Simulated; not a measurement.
# CaNbI6: a trial structure relaxed, part 3 of 3

The task: take a trial cell of CaNbI6 to zero force and stress.

DFT PBE, scalar-relativistic, plane waves, PAW. The steps go on from the part before.

### 5 Relaxation repeated from the relaxed cell

Contents of input.yaml:

```yaml
crystal:
  lattice:
    - [0.0, 5.1461138919, 5.1461138919]
    - [5.1461138919, 0.0, 5.1461138919]
    - [5.1461138919, 5.1461138919, 0.0]
  atoms:
    - { symbol: Ca, position: [0.0, 0.0, 0.0] }
    - { symbol: Nb, position: [0.5, 0.5, 0.5], spin: 2.99 }
    - { symbol: I, position: [0.5, 0.0, 0.0], spin: -0.26 }
    - { symbol: I, position: [0.0, 0.5, 0.5], spin: -0.26 }
    - { symbol: I, position: [0.0, 0.5, 0.0], spin: -0.26 }
    - { symbol: I, position: [0.5, 0.0, 0.5], spin: -0.26 }
    - { symbol: I, position: [0.0, 0.0, 0.5], spin: -0.26 }
    - { symbol: I, position: [0.5, 0.5, 0.0], spin: -0.26 }
basis:
  ecutwfc: 420
kpoints:
  mp_grid: { grid: [6, 6, 6] }
hamiltonian:
  xc: pbe
scf:
  occupations: { method: gaussian, width: 0.1 }
output:
  forces: true
  stress: true
  eigenvalues: true
  populations: true
  write_density: true
  write_potential: true
  elf: true
  volumetric_format: npy
magnetization:
  spin_polarized: true
relax:
  adjacent_minimum: "off"
  f_tol: 0.01
  max_steps: 80
  cell: { stress_tol: 0.05 }
```

Run with:

```
dft run input.yaml --threads 1 --pin off --max-ram 2560MiB --backend cpu --events-out ev --progress --plain --runs-dir out
```

The log of the run, shortened:

```text
Warning: RAYON_NUM_THREADS=1 ignored (pool sized by the plan → 1); use --threads N
[...]
Pseudopotentials: kind: paw
Pseudopotential: Ca, paw, valence charge 10, recommended cutoff 420 eV (normal), Ca.paw
Pseudopotential: Nb, paw, valence charge 13, recommended cutoff 420 eV (normal), Nb.paw
Pseudopotential: I, paw, valence charge 17, recommended cutoff 420 eV (normal), I.paw
Functional definition: PBE
[...]
Crystal: 8 atoms, lattice volume = 272.564 Å³
[...]
    - { symbol: I, position: [0.5, 0.0, 0.5] }
    - { symbol: I, position: [0.0, 0.0, 0.5] }
    - { symbol: I, position: [0.5, 0.5, 0.0] }
--- Löwdin populations: 8 sites ---
  site symbol       q [e]    m [muB]
     0     Ca      8.4010     0.0064
     1     Nb     12.4349     3.1300
     2      I     17.2638    -0.2610
     3      I     17.2638    -0.2610
     4      I     17.2638    -0.2610
     5      I     17.2638    -0.2610
     6      I     17.2638    -0.2610
     7      I     17.2638    -0.2610
  spilling = 0.004649 (of n_electrons = 125.000000)
```

It took 4.7 min on 1 thread of Intel Xeon at 2.70GHz, shared host; peak memory 0.96 GiB.

The steps of the relaxation:

```csv
step,E - E(step 1) (eV/cell),largest force component (eV/Å),pressure (GPa),volume (Å³)
1,0.0000,0.0000,-0.04,272.56
2,0.0000,0.0000,-0.04,272.56
```

Step 1 is the start. Step 2 repeats the geometry before it on a plane-wave basis chosen anew for that cell, so its energy need not be comparable with the rows above.

Lengths and angles in the start's conventional setting:

|  | before | after | change |
| --- | --- | --- | --- |
| a (Å) | 10.292 | 10.292 | 0.0 % |
| b (Å) | 10.292 | 10.292 | 0.0 % |
| c (Å) | 10.292 | 10.292 | 0.0 % |
| volume (Å³/atom) | 34.07 | 34.07 | 0.0 % |
| shortest distance (Å) | 3.639 | 3.639 | 0.0 % |
| space group (0.01 Å) | Fm-3m | Fm-3m | same |

Forces and stress were held to the start's 48 operations: a distortion of lower symmetry was not tested.

Site by site:

```csv
atom,moment in the atom's sphere (μB),Löwdin electrons
Ca1,0.01,8.40
Nb2,2.72,12.43
I3,-0.23,17.26
I4,-0.23,17.26
I5,-0.23,17.26
I6,-0.23,17.26
I7,-0.23,17.26
I8,-0.23,17.26
```

The Löwdin counts miss 0.58 of the 125 electrons, which the atomic orbitals do not span, so they are no charges.

Axes a, b and c in the maps are those of this run's conventional cell (a, b, c = 10.292, 10.292, 10.292 Å).

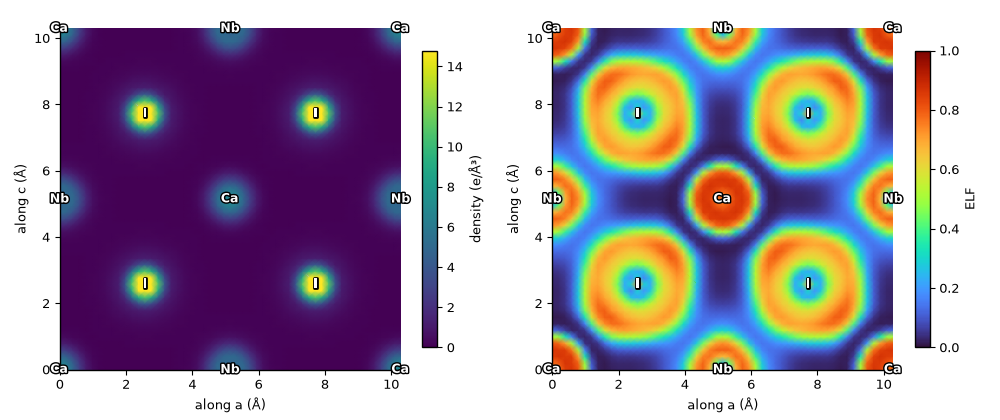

Density (left) and ELF (right) in a lattice plane of the grid's cell (edges 10.29 and 10.29 Å, at 0.000 of the third edge), which holds Ca and Nb and I. Only atoms in the plane are labelled; the density scale stops at 14.79 e/Å³. Both are smooth fields of the valence electrons: close to the nuclei they are not physical.

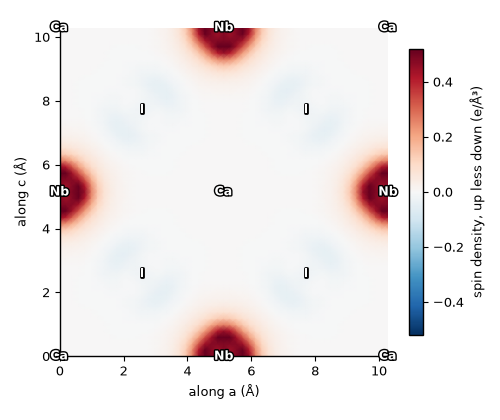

Spin density in a lattice plane of the grid's cell (edges 10.29 and 10.29 Å, at 0.000 of the third edge), which holds Ca and Nb and I.

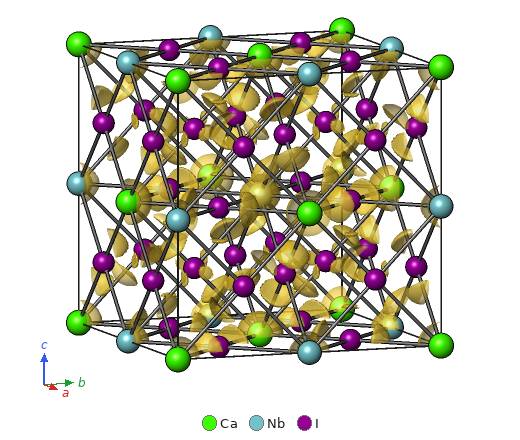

Surface of ELF = 0.74, drawn in one cell.

The highest ELF values outside the cores: 0.80 beside I, off the lines to its neighbours, 1.4 Å from I.

### 6 Variant: xc_grid 1, mixing.algorithm msr1, mixing.beta 0.2, scf.algorithm density_mixing

Edit input.yaml of step 5 so:

```diff
@@ -16,2 +16,3 @@
   ecutwfc: 420
+  xc_grid: 1
 kpoints:
@@ -22,17 +23,9 @@
   occupations: { method: gaussian, width: 0.1 }
+  mixing: { algorithm: msr1, beta: 0.2 }
+  algorithm: density_mixing
 output:
   forces: true
+  eigenvalues: true
   stress: true
-  eigenvalues: true
-  populations: true
-  write_density: true
-  write_potential: true
-  elf: true
-  volumetric_format: npy
 magnetization:
   spin_polarized: true
-relax:
-  adjacent_minimum: "off"
-  f_tol: 0.01
-  max_steps: 80
-  cell: { stress_tol: 0.05 }
```

Run with:

```
dft run input.yaml --threads 1 --pin off --max-ram 2560MiB --backend cpu --events-out ev --progress --plain --runs-dir out
```

The log of the run:

```text
Warning: RAYON_NUM_THREADS=1 ignored (pool sized by the plan → 1); use --threads N
Engine: dft, x86_64-unknown-linux-gnu
Pseudopotentials: kind: paw
Pseudopotential: Ca, paw, valence charge 10, recommended cutoff 420 eV (normal), Ca.paw
Pseudopotential: Nb, paw, valence charge 13, recommended cutoff 420 eV (normal), Nb.paw
Pseudopotential: I, paw, valence charge 17, recommended cutoff 420 eV (normal), I.paw
Functional definition: PBE
  parameter kappa = 0.804
  parameter beta = 0.06672455060314922
  exchange = pbe_x(kappa = kappa, mu = beta*pi^2/3)
  correlation = pbe_c(beta = beta)
Crystal: 8 atoms, lattice volume = 272.564 Å³
Basis set: ecut = 420 eV, 5209 PW (Γ)
Bands: 78, of which v1, the nominal top of the filled ones, is band 63 counted from 1 (62 counted from 0)
Symmetry: 48 space group operations
Space group: Fm-3m (ITA 225), of the structure as read, at distance tolerance 6.5e-5 Å
Magnetic group: BNS 225.116 (UNI 1618), of the structure as read, at distance tolerance 6.5e-5 Å
k-points: 16 of 216
Non-local potential: Ca, projectors of the file, l = 0: 3, l = 1: 2, l = 2: 2
Non-local potential: Nb, projectors of the file, l = 0: 3, l = 1: 2, l = 2: 2, l = 3: 1
Non-local potential: I, projectors of the file, l = 0: 2, l = 1: 2, l = 2: 2, l = 3: 2
PAW form: soft (Blöchl's): semilocal exchange-correlation on the pseudo side does not see the compensation charge
PAW one-centre angular grid: Ca, 110 points (default); XC on 64 Gauss nodes
PAW one-centre angular grid: Nb, 590 points (default); XC on 64 Gauss nodes
PAW one-centre angular grid: I, 590 points (default); XC on 64 Gauss nodes
Initial density: superposition of atomic densities (chi_scale 0.1, normalization cell, long waves kept (reshape's long-wave potential 0.01 eV rms))
Starting moments: Σ|m| = 4.55 μB on 7 of 8 sites
Initial wavefunctions: pseudopotential atomic-orbital guess
Functional: x = pbe(κ = 0.804, μ = 0.2195149727645171), c = pbe(β = 0.06672455060314922)
SCF iter   1: F=—  HF=-51447.384191 eV  |F-HF|=—  |Δ(HF+E_count)|=         —  Δρ=1.84e-2 (↑1.84e-2 ↓1.70e-2)  dr2=7.00e0  dr2_m=6.82e-2  M=2.234 μB ∫|m|=4.397 μB  β_m=0.20  ethr=3.10e-3  ⟨swp⟩=12.7  Hψ=12986  notcnv=0
Mixer restart at iter 1: flushing history
preconditioner: auto → Kerker (q_TF=auto, 2.396 Å⁻¹)  [metal: Δε(μ)=0.001 eV  Ē_g=6.783 eV  σ=0.100 eV  W_gap=0.00  n_scr=58 (ndim 8)  ℏωp=15.7 eV  f_vac=0.000  D(μ)=11.39/eV (n_scr^D=112)]
spin=Collinear: Kerker preconditioning applied to the charge; magnetization (m = ρ↑ − ρ↓) channel mixes plain (no charge-response kernel on spin).
SCF iter   2: F=—  HF=-51446.645132 eV  |F-HF|=—  |Δ(HF+E_count)|=   7.39e-1  Δρ=1.42e-2 (↑1.42e-2 ↓1.23e-2)  dr2=4.04e0  dr2_m=3.51e-2  M=2.118 μB ∫|m|=4.494 μB  β_m=0.48  ethr=3.10e-3  ⟨swp⟩=2.7  Hψ=3195  notcnv=0  defer=113
SCF iter   3: F=—  HF=-51445.515864 eV  |F-HF|=—  |Δ(HF+E_count)|=    1.13e0  Δρ=4.19e-3 (↑4.19e-3 ↓3.00e-3)  dr2=3.49e-1  dr2_m=8.38e-3  M=1.772 μB ∫|m|=4.388 μB  β_m=0.60  ethr=3.10e-3  ⟨swp⟩=3.8  Hψ=4093  notcnv=0  defer=141
SCF iter   4: F=—  HF=-51445.598519 eV  |F-HF|=—  |Δ(HF+E_count)|=   8.27e-2  Δρ=3.36e-3 (↑3.36e-3 ↓1.58e-3)  dr2=2.30e-1  dr2_m=4.61e-3  M=1.674 μB ∫|m|=4.304 μB  β_m=0.80  ethr=2.79e-4  ⟨swp⟩=2.4  Hψ=3754  notcnv=0  defer=173
SCF iter   5: F=—  HF=-51445.617550 eV  |F-HF|=—  |Δ(HF+E_count)|=   1.90e-2  Δρ=1.36e-3 (↑1.36e-3 ↓1.26e-3)  dr2=2.92e-2  dr2_m=2.21e-3  M=1.663 μB ∫|m|=4.423 μB  β_m=0.84  ethr=1.84e-4  ⟨swp⟩=2.4  Hψ=3803  notcnv=0  defer=178
SCF iter   6: F=—  HF=-51445.620518 eV  |F-HF|=—  |Δ(HF+E_count)|=   2.97e-3  Δρ=9.55e-4 (↑9.55e-4 ↓5.59e-4)  dr2=1.19e-2  dr2_m=6.62e-4  M=1.665 μB ∫|m|=4.525 μB  β_m=0.92  ethr=2.34e-5  ⟨swp⟩=2.2  Hψ=3562  notcnv=0  defer=175
SCF iter   7: F=—  HF=-51445.621064 eV  |F-HF|=—  |Δ(HF+E_count)|=   5.46e-4  Δρ=2.42e-4 (↑2.42e-4 ↓2.29e-4)  dr2=2.18e-3  dr2_m=1.45e-5  M=1.644 μB ∫|m|=4.556 μB  β_m=0.96  ethr=9.55e-6  ⟨swp⟩=2.1  Hψ=3536  notcnv=0  defer=179
SCF iter   8: F=—  HF=-51445.620486 eV  |F-HF|=—  |Δ(HF+E_count)|=   5.78e-4  Δρ=1.76e-4 (↑1.76e-4 ↓1.17e-4)  dr2=5.67e-4  dr2_m=2.20e-5  M=1.625 μB ∫|m|=4.567 μB  β_m=0.98  ethr=1.75e-6  ⟨swp⟩=2.0  Hψ=3077  notcnv=0  defer=179
SCF iter   9: F=—  HF=-51445.620456 eV  |F-HF|=—  |Δ(HF+E_count)|=   2.99e-5  Δρ=6.06e-5 (↑5.75e-5 ↓6.06e-5)  dr2=1.07e-4  dr2_m=2.33e-6  M=1.623 μB ∫|m|=4.580 μB  β_m=0.99  ethr=4.54e-7  ⟨swp⟩=1.9  Hψ=3173  notcnv=0  defer=180
SCF iter  10: F=—  HF=-51445.620444 eV  |F-HF|=—  |Δ(HF+E_count)|=   1.20e-5  Δρ=2.10e-5 (↑2.10e-5 ↓1.59e-5)  dr2=8.34e-6  dr2_m=3.45e-7  M=1.622 μB ∫|m|=4.579 μB  β_m=1.00  ethr=8.56e-8  ⟨swp⟩=2.0  Hψ=3216  notcnv=0  defer=181
SCF iter  11: F=—  HF=-51445.620444 eV  |F-HF|=—  |Δ(HF+E_count)|=   1.47e-7  Δρ=1.12e-5 (↑1.12e-5 ↓3.00e-6)  dr2=1.00e-6  dr2_m=8.54e-8  M=1.623 μB ∫|m|=4.576 μB  β_m=1.00  ethr=6.67e-9  ⟨swp⟩=2.0  Hψ=3195  notcnv=0  defer=181
SCF iter  12: F=—  HF=-51445.620444 eV  |F-HF|=—  |Δ(HF+E_count)|=   9.59e-8  Δρ=1.71e-6 (↑1.71e-6 ↓1.62e-6)  dr2=2.60e-8  dr2_m=4.43e-9  M=1.623 μB ∫|m|=4.576 μB  β_m=1.00  ethr=8.02e-10  ⟨swp⟩=2.0  Hψ=3310  notcnv=0  defer=181
SCF iter  13: F=-51445.620444 eV  HF=-51445.620444 eV  |F-HF|=2.67e-9  |Δ(HF+E_count)|=   9.58e-9  Δρ=5.97e-7 (↑5.97e-7 ↓4.44e-7)  dr2=4.51e-9  dr2_m=3.63e-10  M=1.623 μB ∫|m|=4.576 μB  ethr=2.08e-11  ⟨swp⟩=12.3  Hψ=10869  notcnv=0
SCF 1 converged in 13 iterations: F = -51445.620444 eV  dr2 = 4.51e-9
SCF converged after 13 iterations
Magnetization: 1.6234 μB (63.3117 up, 61.6883 down)
Absolute magnetization: 4.5789 μB (∫|ρ↑−ρ↓|, with the PAW one-centre terms)
Spin contamination: 1.1603 ħ² per cell (⟨S²⟩ above its minimum at these occupations)
Per-site moments (μB) at R_I (Å): [(0.006411360612397506, 1.501026462259824), (2.719392897779749, 1.501026462259824), (-0.23359410004599157, 1.501026462259824), (-0.2335941000459923, 1.501026462259824), (-0.23359410004599168, 1.501026462259824), (-0.2335941000459913, 1.501026462259824), (-0.23359410004599218, 1.501026462259824), (-0.2335941000459918, 1.501026462259824)]
Free energy (F): -51445.620444 eV
Harris-Foulkes:  -51445.620444 eV  (|F-HF|=2.67e-9)
Internal energy: -51445.569363 eV  (E = F + TS)
E sigma→0 (E₀):  -51445.594904 eV
Entropy (-TS):   -0.051081 eV (-6.385 meV/atom)
Fermi energy:    8.001728 eV
--- Per-component energies (eV) ---
  E_band       = -2434.926454
  E_kinetic    = 1796.834947
  E_local      = -12536.191026  (includes V_loc(G=0)·N_el)
  E_nonlocal   = -361.281440
  E_hartree    = 6237.880439
  E_xc         = -1076.237401
  E_vxc        = -1149.099857  (∫ρ·V_xc dr)
  E_paw        = -32823.942225  (= ΣΔE_a)
  E_vpaw       = -2660.951136  (= ΣTr[D̂ρ^β])
  E_aug_tail   = 0.000067  (compensation charges beyond the density's cutoff)
  E_ewald      = -12682.632724
  E_smearing   = -0.051081  (= −TS)
  E_closure    = 0.000000  (closes the sum)
  Σ components = -51445.620444   (vs F -51445.620444, Δ=0.00e0)
--- Forces (eV/Å), atoms counted from 1 ---
  atom   1  Ca    -0.00000000     0.00000000    -0.00000000
  atom   2  Nb     0.00000000    -0.00000000    -0.00000000
  atom   3  I      0.00000000    -0.00000000     0.00000000
  atom   4  I      0.00000000    -0.00000000     0.00000000
  atom   5  I      0.00000000    -0.00000000     0.00000000
  atom   6  I      0.00000000    -0.00000000    -0.00000000
  atom   7  I      0.00000000    -0.00000000    -0.00000000
  atom   8  I      0.00000000    -0.00000000    -0.00000000
  max |Σ_I F_I| component: 3.27e-28 eV/Å
--- Stress (GPa, compression-positive) ---
       -0.038295       0.000000       0.000000
       -0.000000      -0.038295      -0.000000
       -0.000000      -0.000000      -0.038295
  P = ⅓ Tr σ = -0.0383 GPa (-0.383 kbar)
--- Band table (eV; the first three rows and the last of 32) ---
  k-point 0 ↑: bands = ["-48.2383", "-36.7203", "-36.7187", "-36.7187", "-36.7187", "-36.7180", "-36.7180", "-36.7057", "-36.7057", "-36.7046", "-36.7046", "-36.7046", "-36.7016", "-36.6921", "-36.6921", "-36.6921", "-36.6871", "-36.6871", "-36.6871", "-36.6357", "-36.6357", "-36.6357", "-36.6348", "-36.6322", "-36.6322", "-36.6322", "-36.6314", "-36.6314", "-36.6307", "-36.6307", "-36.6307", "-34.4385", "-24.3739", "-24.3739", "-24.3739", "-15.3760", "-15.3760", "-15.3760", "-5.2769", "-4.1107", "-4.1107", "-4.1107", "-3.5412", "-3.5412", "3.2296", "3.7214", "3.7214", "3.7214", "4.0489", "4.0489", "4.0489", "6.5180", "6.5180", "6.5180", "7.3170", "7.3170", "7.4603", "7.4603", "7.4603", "7.5631", "8.0586", "8.0586", "8.0586", "8.0773", "8.0773", "8.0773", "8.3565", "8.3565", "9.1318", "10.4363", "10.4363", "10.5158", "10.5158", "10.5158", "13.4811", "14.4512", "14.4512", "14.6460"]
  k-point 1 ↑: bands = ["-48.2383", "-36.7202", "-36.7188", "-36.7187", "-36.7187", "-36.7181", "-36.7181", "-36.7056", "-36.7056", "-36.7046", "-36.7046", "-36.7043", "-36.7017", "-36.6921", "-36.6919", "-36.6919", "-36.6874", "-36.6874", "-36.6872", "-36.6357", "-36.6355", "-36.6355", "-36.6347", "-36.6324", "-36.6322", "-36.6322", "-36.6315", "-36.6315", "-36.6309", "-36.6309", "-36.6307", "-34.4385", "-24.3739", "-24.3739", "-24.3739", "-15.3761", "-15.3760", "-15.3760", "-5.2114", "-4.2061", "-4.0782", "-4.0782", "-3.5864", "-3.5864", "3.3718", "3.7480", "3.8252", "3.8252", "3.9442", "4.2155", "4.2155", "6.1196", "6.1196", "6.5998", "7.3152", "7.3153", "7.3153", "7.4087", "7.4087", "7.5148", "7.9393", "8.0105", "8.0105", "8.1001", "8.1001", "8.1184", "8.2741", "8.2741", "9.4647", "10.4916", "10.4916", "10.5908", "10.7657", "10.7657", "13.8089", "14.1570", "14.2904", "14.2904"]
  k-point 2 ↑: bands = ["-48.2383", "-36.7199", "-36.7191", "-36.7186", "-36.7186", "-36.7182", "-36.7182", "-36.7054", "-36.7054", "-36.7048", "-36.7048", "-36.7038", "-36.7023", "-36.6921", "-36.6913", "-36.6913", "-36.6880", "-36.6880", "-36.6872", "-36.6357", "-36.6348", "-36.6348", "-36.6342", "-36.6329", "-36.6321", "-36.6321", "-36.6318", "-36.6318", "-36.6314", "-36.6314", "-36.6308", "-34.4385", "-24.3739", "-24.3739", "-24.3739", "-15.3762", "-15.3760", "-15.3760", "-5.0253", "-4.4502", "-3.9860", "-3.9860", "-3.7037", "-3.7037", "3.4412", "3.7135", "4.1239", "4.1239", "4.2591", "4.6127", "4.6127", "5.5539", "5.5539", "6.3004", "6.6130", "6.6130", "6.8349", "7.4411", "7.4411", "7.5243", "7.5970", "7.8801", "7.8801", "8.0377", "8.0377", "8.5719", "8.5719", "9.0624", "10.0606", "10.5456", "10.5456", "10.9677", "11.2435", "11.2435", "12.5551", "13.6142", "14.0151", "14.0151"]
  k-point 15 ↓: bands = ["-46.6835", "-36.7594", "-36.7592", "-36.7588", "-36.7588", "-36.7584", "-36.7581", "-36.7373", "-36.7370", "-36.7366", "-36.7361", "-36.7356", "-36.7352", "-36.7350", "-36.7328", "-36.7326", "-36.7324", "-36.7323", "-36.7304", "-36.6607", "-36.6598", "-36.6595", "-36.6591", "-36.6588", "-36.6586", "-36.6584", "-36.6583", "-36.6580", "-36.6579", "-36.6578", "-36.6559", "-34.4353", "-22.5930", "-22.5930", "-22.5930", "-15.3725", "-15.3724", "-15.3724", "-4.8484", "-4.6435", "-4.3907", "-4.3524", "-4.0290", "-3.7819", "3.5446", "4.1788", "4.4205", "4.4359", "4.5789", "4.9598", "5.1884", "5.2981", "5.3992", "5.4567", "5.6083", "5.9257", "6.3788", "6.4781", "7.0669", "7.3552", "7.4859", "7.8608", "9.5120", "9.6421", "9.9346", "10.1191", "10.2785", "10.7138", "10.7689", "11.0821", "11.2187", "11.5571", "11.6824", "12.1899", "12.2476", "12.7219", "13.3932", "13.5434"]
```

Wall time 2.1 min (1 thread of Intel Xeon at 2.70GHz, shared host); peak memory 0.92 GiB.

```csv
run,ending,energy change,pressure (GPa),gap (eV),abs. moment (μB),force (eV/Å),cycles,time
step 5,converged,0,0.0,0.00,4.58,0.00,-,4.7 min
variant,converged,0.0 meV/atom,0.0,0.00,4.58,0.00,13,2.1 min
```

Changing the numerical grids, mixing and solver leaves the energy as it was (0.0 meV/atom).

### 7 Outcome

This closing draws on all 3 parts. Changes of volume or cell count from the first structure of part 1.

| quantity | value |
| --- | --- |
| symmetry at the end (tolerance 0.05 Å) | space group Fm-3m (No. 225) |
| conventional cell | a = 10.292 Å, b = 10.292 Å, c = 10.292 Å, α = 90.00°, β = 90.00°, γ = 90.00° |
| volume | 34.07 Å³/atom |
| energy over the elements | +0.12 eV/atom |
| gap on the mesh | none (metal) |
| total moment | 1.62 μB/cell |

**Reading.** The space group Fm-3m (No. 225) is kept, and the volume per atom shrinks by 11.6 % from the first guess. The formation energy is positive, so the separate elements lie lower. No finished test with a distortion of lower symmetry is shown, so the end may be a saddle point. The runs treat I without spin-orbit coupling. An odd count of electrons in a cell without spin polarisation forces a partly filled band, so those cells are metals by count; spin or a larger cell could change that. Other magnetic orders were not searched.
